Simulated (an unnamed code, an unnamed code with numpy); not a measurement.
# Carriers in LiF (Griceite), part 2 of 2

Wanted: the gap, valleys, effective masses and constant-relaxation-time transport of LiF (Griceite).

unnamed code; DFT LDA, scalar-relativistic, plane waves, PAW.

So far. Step 3 (Run at the given cell): At this level the gap is 8.84 eV on the k-mesh of the self-consistent run, which can miss the band edges. Step 4 (Band mesh and path): The path shows a nearly direct (within 0.01 eV) gap of 8.84 eV (valence top between K and Γ, conduction bottom at Γ).

### Step 7. Effective masses

The curvature is taken from levels at small steps around each extremum, in 13 directions and at two step lengths.

File input.yaml:

```yaml
crystal:
  lattice:
    - [0.0, 2.014, 2.014]
    - [2.014, 0.0, 2.014]
    - [2.014, 2.014, 0.0]
  atoms:
    - { symbol: Li, position: [0.0, 0.0, 0.0] }
    - { symbol: F, position: [0.5, 0.5, 0.5] }
kpoints:
  mp_grid: { grid: [10, 10, 10] }
hamiltonian:
  xc: lda
scf:
  occupations: { method: gaussian, width: 0.01 }
  n_extra_bands: 8
output:
  eigenvalues: true
  eigenstates:
    kpoints:
      - [0.0, 0.0, 0.0]
      - [0.0, 0.002564304, 0.002564304]
      - [0.002564304, 0.0, 0.002564304]
      - [0.002564304, 0.002564304, 0.0]
      - [0.001813237, 0.001813237, 0.003626474]
      - [-0.001813237, 0.001813237, 0.0]
      - [0.001813237, 0.003626474, 0.001813237]
      - [-0.001813237, 0.0, 0.001813237]
      [... 98 more points cut here ...]
checkpoint:
  read: start.run
  write: ck
  compress: false
  write_wavefunctions: false
  write_every: 100000
```

On the command line:

```
$ dft run input.yaml --threads 4 --pin off --max-ram 16384MiB --backend cpu --events-out ev --progress --plain --runs-dir out
```

Numbers of over 12 decimals in the logs are rounded to 6 here.

Log:

```text
[...]
Crystal: 2 atoms, lattice volume = 16.338 Å³
Basis set: ecut = 420 eV, 331 PW (Γ)
Bands: 13, of which v1, the nominal top of the filled ones, is band 5 counted from 1 (4 counted from 0)
Symmetry: 48 space group operations
[...]
k-points: 47 of 1000
[...]
SCF iter   3: F=-998.666306 eV  HF=-998.666306 eV  |F-HF|=1.37e-10  |Δ(HF+E_count)|=  2.89e-10  Δρ=1.86e-6  dr2=1.33e-10  ethr=6.44e-12  ⟨swp⟩=1.0  Hψ=1560  notcnv=0
SCF 1 converged in 3 iterations: F = -998.666306 eV  dr2 = 1.33e-10
[...]
SCF converged after 3 iterations
Free energy (F): -998.666306 eV
[...]
Internal energy: -998.666306 eV  (E = F + TS)
E sigma→0 (E₀):  -998.666306 eV
Fermi energy:    5.002467 eV
[...]
--- Band table (eV; the first three rows and the last of 47) ---
  k-point 0: bands = [... 1 lower, -18.9991, 0.5808, 0.5808, 0.5808, 9.4241, 24.0334, 24.0334, 24.0334, ... 4 higher]
  k-point 1: bands = [... 1 lower, -18.9596, 0.2867, 0.5576, 0.5576, 9.7103, 21.4244, 22.8203, 22.8203, ... 4 higher]
  k-point 2: bands = [... 1 lower, -18.8534, -0.4179, 0.4983, 0.4983, 10.3382, 18.9743, 21.3346, 21.3346, ... 4 higher]
  k-point 46: bands = [... 1 lower, -18.2971, -1.8759, -1.2396, -0.2488, 15.1154, 15.4256, 17.6184, 19.5756, ... 4 higher]
```

Wall time 0.28 s (4 threads of Intel Xeon 6975P-C (Granite Rapids), shared host); peak memory 0.3 GiB; 0.7 s of CPU time.

Numbers from this step:

| Property | Result |
| --- | --- |
| gap | 8.841 eV |
| least direct gap at the extrema | 8.843 eV |

Principal masses from central differences at 0.008 and 0.03 1/Å; none where several bands meet, where no mass tensor could be fitted or where the gap at the point is too small for a parabola. Band extrema:

| band | point | k1 | k2 | k3 | valleys in the zone | degeneracy | E - E_VBM (eV) | direct gap there (eV) | m1 (m_e) | m2 (m_e) | m3 (m_e) | DOS mass of one valley (m_e) | conductivity mass (m_e) | non-parabolicity (1/eV) |
| --- | --- | --- | --- | --- | --- | --- | --- | --- | --- | --- | --- | --- | --- | --- |
| conduction | Γ | 0 | 0 | 0 | 1 | 1 | 8.841 | 8.843 | 0.9 | 0.9 | 0.9 | 0.9 | 0.9 | - |
| valence | Γ-K 0.15 | 0 | 0.0562 | -0.0562 | 12 | 1 | 0 | 9.089 | 1.18 | 3.79 | 60.7 | 6.47 | 2.66 | - |

Cartesian directions of the cell. Directional masses, by row:

| band | point | branch from the edge | offset from the edge (eV) | m along 100 (m_e) | m along 010 (m_e) | m along 001 (m_e) | m along 110 (m_e) | m along 101 (m_e) | m along 011 (m_e) | m along 111 (m_e) |
| --- | --- | --- | --- | --- | --- | --- | --- | --- | --- | --- |
| conduction | Γ | 1 | 0 | 0.899 | 0.899 | 0.899 | 0.9 | 0.9 | 0.9 | 0.9 |
| valence | Γ-K 0.15 | 1 | 0 | 3.77 | 2.31 | 2.31 | 2.88 | 2.88 | 1.18 | 1.54 |
| valence | Γ-K 0.15 | 2 | 0.069 | - | 3.62 | 3.62 | - | - | 3.96 | - |

Band alignment, in eV, zero at the valence-band maximum:

|  | energy (eV) |
| --- | --- |
| conduction Γ | 8.84 |
| valence Γ-K 0.15 | 0.00 |
| valence Γ-K 0.15 | -0.07 |

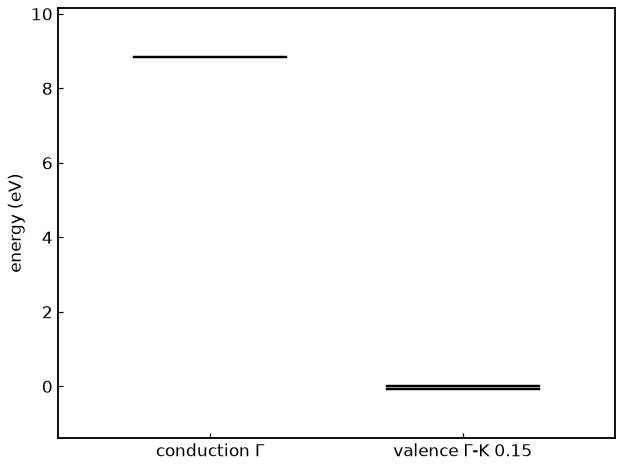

Band alignment.

The refined gap is 8.841 eV, within a few meV of the value on the ground-state mesh.

### Step 8. Boltzmann transport at constant relaxation time

Boltzmann transport with one relaxation time: doping only moves the chemical potential, and τ drops out of the Seebeck and Hall coefficients.

This step: DFT LDA, scalar-relativistic, plane waves, PAW (unnamed code with numpy post-processing).

This step gave:

```
hole density-of-states mass at 300 K     : 20.1 m_e, all valleys
electron density-of-states mass at 300 K : 0.904 m_e, all valleys; rough where light
gap used                                 : 8.841 eV
```

Rigid bands, constant relaxation time; rows that the mesh does not resolve are left out; x, y and z agree. Transport, by row, the first 40 of 48 rows:

| T (K) | doping (cm^-3, + holes) | mu - E_VBM (eV) | S x (uV/K) | sigma/tau x (1/(Ω m s)) | kappa_e/tau x (W/(m K s)) | S² sigma/tau x (W/(m K² s)) | R_H, B along z (cm³/C) | Lorenz number (1e-8 V²/K²) | conductivity mass (m_e) | minority/majority carriers | mean S with tau ~ 1/DOS (uV/K) |
| --- | --- | --- | --- | --- | --- | --- | --- | --- | --- | --- | --- |
| 300 | -1.00e21 | 9.219 | -28.5 | 2.74e19 | 1.98e14 | 2.23e10 | -0.0062 | 2.4 | 1.03 | 3.10e-155 | -15.8 |
| 300 | -3.00e20 | 9.014 | -60.1 | 8.85e18 | 6.06e13 | 3.19e10 | -0.0207 | 2.28 | 0.956 | 2.80e-151 | -37.9 |
| 300 | -1.00e20 | 8.92 | -115.5 | 3.01e18 | 1.89e13 | 4.01e10 | -0.0624 | 2.09 | 0.937 | 3.20e-149 | -83.9 |
| 300 | -3.00e19 | 8.862 | -199.3 | 9.05e17 | 5.32e12 | 3.60e10 | -0.209 | 1.96 | 0.934 | 1.00e-147 | -158 |
| 300 | -1.00e19 | 8.826 | -287 | 3.02e17 | 1.73e12 | 2.49e10 | -0.626 | 1.91 | 0.932 | 1.20e-146 | -241 |
| 300 | -3.00e18 | 8.792 | -388 | 9.08e16 | 5.13e11 | 1.37e10 | -2.09 | 1.88 | 0.931 | 1.50e-145 | -340.1 |
| 300 | -1.00e18 | 8.762 | -481.9 | 3.03e16 | 1.71e11 | 7.03e9 | -6.27 | 1.88 | 0.93 | 1.40e-144 | -433.4 |
| 300 | -1.00e17 | 8.703 | -680 | 3.03e15 | 1.70e10 | 1.40e9 | -62.7 | 1.87 | 0.93 | 1.40e-142 | -631.2 |
| 300 | 1.00e17 | 0.2592 | 1046 | 8.67e14 | 4.32e9 | 9.48e8 | 39.5 | 1.66 | 3.25 | 1.40e-142 | 1020 |
| 300 | 1.00e18 | 0.1997 | 847.4 | 8.67e15 | 4.32e10 | 6.22e9 | 3.95 | 1.66 | 3.25 | 1.40e-144 | 821.5 |
| 300 | 3.00e18 | 0.1713 | 752.7 | 2.60e16 | 1.29e11 | 1.47e10 | 1.32 | 1.66 | 3.25 | 1.60e-145 | 726.8 |
| 300 | 1.00e19 | 0.1401 | 649 | 8.67e16 | 4.32e11 | 3.65e10 | 0.395 | 1.66 | 3.25 | 1.40e-146 | 623.1 |
| 300 | 3.00e19 | 0.1116 | 554.4 | 2.60e17 | 1.30e12 | 7.99e10 | 0.132 | 1.66 | 3.25 | 1.60e-147 | 528.6 |
| 300 | 1.00e20 | 0.0802 | 450.9 | 8.66e17 | 4.33e12 | 1.76e11 | 0.0394 | 1.67 | 3.26 | 1.40e-148 | 425.2 |
| 300 | 3.00e20 | 0.0508 | 356.9 | 2.59e18 | 1.31e13 | 3.30e11 | 0.0131 | 1.68 | 3.27 | 1.50e-149 | 331.7 |
| 300 | 1.00e21 | 0.016 | 255.4 | 8.54e18 | 4.43e13 | 5.57e11 | 0.00388 | 1.73 | 3.3 | 1.20e-150 | 231.7 |
| 600 | -1.00e21 | 9.213 | -56.2 | 2.72e19 | 3.76e14 | 8.59e10 | -0.00619 | 2.31 | 1.04 | 2.20e-77 | -32.1 |
| 600 | -3.00e20 | 9.002 | -111.8 | 8.71e18 | 1.10e14 | 1.09e11 | -0.0207 | 2.1 | 0.971 | 4.30e-75 | -77.2 |
| 600 | -1.00e20 | 8.894 | -186.8 | 2.96e18 | 3.45e13 | 1.03e11 | -0.0623 | 1.94 | 0.952 | 1.10e-73 | -145.5 |
| 600 | -3.00e19 | 8.812 | -282.7 | 8.94e17 | 1.00e13 | 7.14e10 | -0.208 | 1.87 | 0.946 | 1.70e-72 | -237.2 |
| 600 | -1.00e19 | 8.75 | -374.9 | 2.98e17 | 3.31e12 | 4.19e10 | -0.624 | 1.85 | 0.945 | 1.70e-71 | -327.8 |
| 600 | -3.00e18 | 8.685 | -477.8 | 8.95e16 | 9.88e11 | 2.04e10 | -2.08 | 1.84 | 0.944 | 2.00e-70 | -430.1 |
| 600 | -1.00e18 | 8.628 | -572.2 | 2.98e16 | 3.29e11 | 9.77e9 | -6.24 | 1.84 | 0.944 | 1.80e-69 | -524.4 |
| 600 | -1.00e17 | 8.509 | -770.5 | 2.98e15 | 3.29e10 | 1.77e9 | -62.4 | 1.84 | 0.944 | 1.80e-67 | -722.6 |
| 600 | 1.00e17 | 0.5625 | 1127 | 8.24e14 | 8.38e9 | 1.05e9 | 36.5 | 1.7 | 3.42 | 1.80e-67 | - |
| 600 | 1.00e18 | 0.4434 | 928.3 | 8.24e15 | 8.38e10 | 7.10e9 | 3.65 | 1.7 | 3.42 | 1.80e-69 | 897 |
| 600 | 3.00e18 | 0.3866 | 833.6 | 2.47e16 | 2.51e11 | 1.72e10 | 1.22 | 1.7 | 3.42 | 2.00e-70 | 802.3 |
| 600 | 1.00e19 | 0.3243 | 729.8 | 8.24e16 | 8.38e11 | 4.39e10 | 0.365 | 1.7 | 3.42 | 1.80e-71 | 698.6 |
| 600 | 3.00e19 | 0.2674 | 635.2 | 2.47e17 | 2.52e12 | 9.97e10 | 0.122 | 1.7 | 3.42 | 2.00e-72 | 603.9 |
| 600 | 1.00e20 | 0.2049 | 531.6 | 8.24e17 | 8.39e12 | 2.33e11 | 0.0365 | 1.7 | 3.42 | 1.80e-73 | 500.3 |
| 600 | 3.00e20 | 0.1473 | 437.2 | 2.47e18 | 2.52e13 | 4.72e11 | 0.0122 | 1.7 | 3.42 | 2.00e-74 | 405.9 |
| 600 | 1.00e21 | 0.0821 | 334.4 | 8.21e18 | 8.47e13 | 9.18e11 | 0.00363 | 1.72 | 3.43 | 1.70e-75 | 303.3 |
| 900 | -1.00e21 | 9.202 | -82.1 | 2.69e19 | 5.33e14 | 1.82e11 | -0.00619 | 2.2 | 1.05 | 2.60e-51 | -49.2 |
| 900 | -3.00e20 | 8.979 | -152.3 | 8.55e18 | 1.54e14 | 1.98e11 | -0.0207 | 2 | 0.989 | 1.60e-49 | -110.8 |
| 900 | -1.00e20 | 8.852 | -234.8 | 2.90e18 | 4.95e13 | 1.60e11 | -0.0623 | 1.9 | 0.971 | 2.40e-48 | -188.9 |
| 900 | -3.00e19 | 8.743 | -334 | 8.76e17 | 1.46e13 | 9.77e10 | -0.208 | 1.85 | 0.965 | 3.30e-47 | -285.9 |
| 900 | -1.00e19 | 8.653 | -427.3 | 2.92e17 | 4.83e12 | 5.34e10 | -0.624 | 1.84 | 0.964 | 3.10e-46 | -378.5 |
| 900 | -3.00e18 | 8.558 | -530.6 | 8.78e16 | 1.45e12 | 2.47e10 | -2.08 | 1.83 | 0.963 | 3.60e-45 | -481.5 |
| 900 | -1.00e18 | 8.472 | -625.1 | 2.93e16 | 4.82e11 | 1.14e10 | -6.24 | 1.83 | 0.963 | 3.20e-44 | -576 |
| 900 | -1.00e17 | 8.294 | -823.5 | 2.93e15 | 4.82e10 | 1.98e9 | -62.4 | 1.83 | 0.963 | 3.20e-42 | -774.3 |

Mean of the diagonal. Table of Seebeck coefficient by p-type doping:

| p-type doping (cm^-3) | 300 K (μV/K) | 600 K (μV/K) | 900 K (μV/K) |
| --- | --- | --- | --- |
| 1.0e17 | 1046 | 1127 | 1172 |
| 1.0e18 | 847 | 928 | 973 |
| 3.0e18 | 753 | 834 | 879 |
| 1.0e19 | 649 | 730 | 775 |
| 3.0e19 | 554 | 635 | 680 |
| 1.0e20 | 451 | 532 | 576 |
| 3.0e20 | 357 | 437 | 482 |
| 1.0e21 | 255 | 334 | 379 |

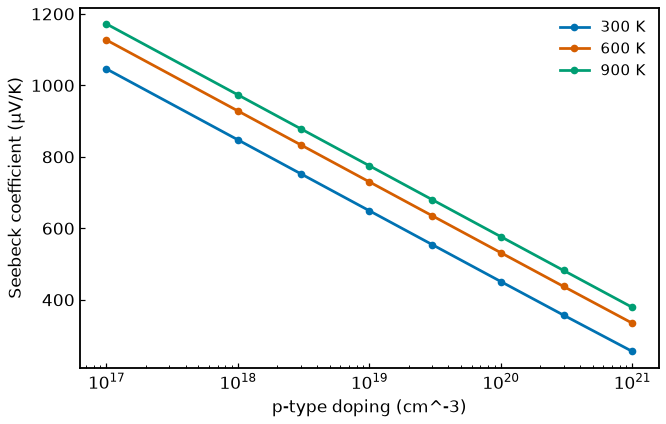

Seebeck coefficient, plotted against p-type doping.

Table of density of states by energy, zero at the valence-band maximum; read off at these points:

| energy (eV) | density of states (states/eV/cell) |
| --- | --- |
| -1.50 | 1.50 |
| -1.00 | 1.96 |
| -0.50 | 3.49 |
| -0.26 | 3.72 |
| 0.00 | 0.714 |
| 0.50 | 0 |
| 1.00 | 0 |
| 1.50 | 0 |
| 2.00 | 0 |
| 2.50 | 0 |
| 3.00 | 0 |
| 3.50 | 0 |
| 4.00 | 0 |
| 4.50 | 0 |
| 5.00 | 0 |
| 5.50 | 0 |
| 6.00 | 0 |
| 6.50 | 0 |
| 7.00 | 0 |
| 7.50 | 0 |
| 8.00 | 0 |
| 8.50 | 0 |
| 9.00 | 0.0405 |
| 9.50 | 0.106 |
| 10.00 | 0.183 |

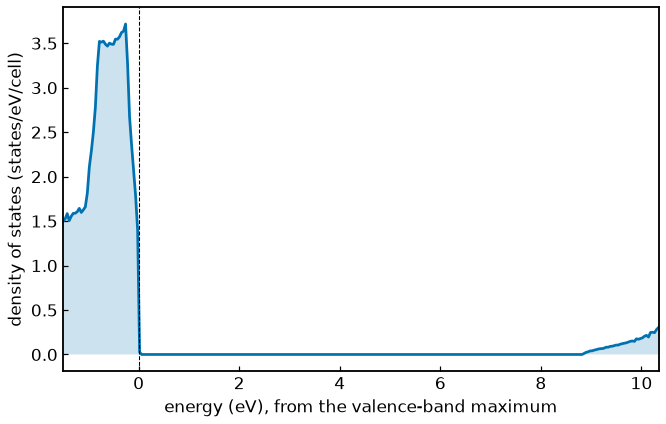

Density of states, plotted against energy.

Settings: bands on 22×22×22 points, 2036 star functions (5 a point), sums on 120×120×120; no shift of the gap.

The thermal density-of-states mass of electrons, 0.90 mₑ, agrees with 0.9 mₑ from the curvature and the valley count.

### Step 9. What came out

- gap: 8.841 eV, indirect
- valence-band maximum: Γ–K at 0.15
- conduction-band minimum: Γ
- electron masses (mₑ): 0.9, 0.9, 0.9
- hole masses (mₑ): 1.18, 3.79, 60.7
- hole valleys: 12
- Seebeck coefficient at 300 K, n-type 1e19 cm⁻³ (x, y, z): -287, -287, -287 µV/K
- Seebeck coefficient at 300 K, p-type 1e19 cm⁻³ (x, y, z): 649, 649, 649 µV/K

What this shows: LiF (Griceite) has an indirect gap of 8.84 eV at this level, from Γ–K at 0.15 to Γ, with conductivity masses of 0.9 mₑ (from the curvature) for electrons and 2.7 mₑ for holes. The conduction valley is nearly isotropic. At 1e20 cm⁻³ and 300 K the power factor over τ is larger for holes, by a factor of 4.4; equal relaxation times are assumed, which favours heavy bands. Between 1e17 and 1e18 cm⁻³ the Seebeck coefficient of holes falls by 198 µV/K, the (k/e) ln 10 = 198 µV/K a decade of a non-degenerate gas. Holes in wide-gap halides tend to trap themselves and hop, and such crystals are hard to dope, so the p-type rows are formal. Semilocal functionals usually give gaps that are too small, and light masses that are too light along with them. The cell is held at the given size, where this functional leaves a pressure of -6.5 GPa; gaps, masses and elastic constants belong to that cell. A valley off the symmetry points is so flat that its masses mean little at room temperature. Heavy hole masses rest on level differences of a few meV, which the changing plane-wave count disturbs at this cutoff; they can be off by a quarter.

[Launcher and loader lines and one remark on files are left out of these logs.]

[Logs are printed without paths, hosts, clocks, repeated set-up lines and the standing remarks that a program may print on its own settings, such as how far it seeks lower states.]

[Hosts, paths, dates, database ids (printed as entryN), source tags and the programs' standing remarks are cut or masked in the printed files.]
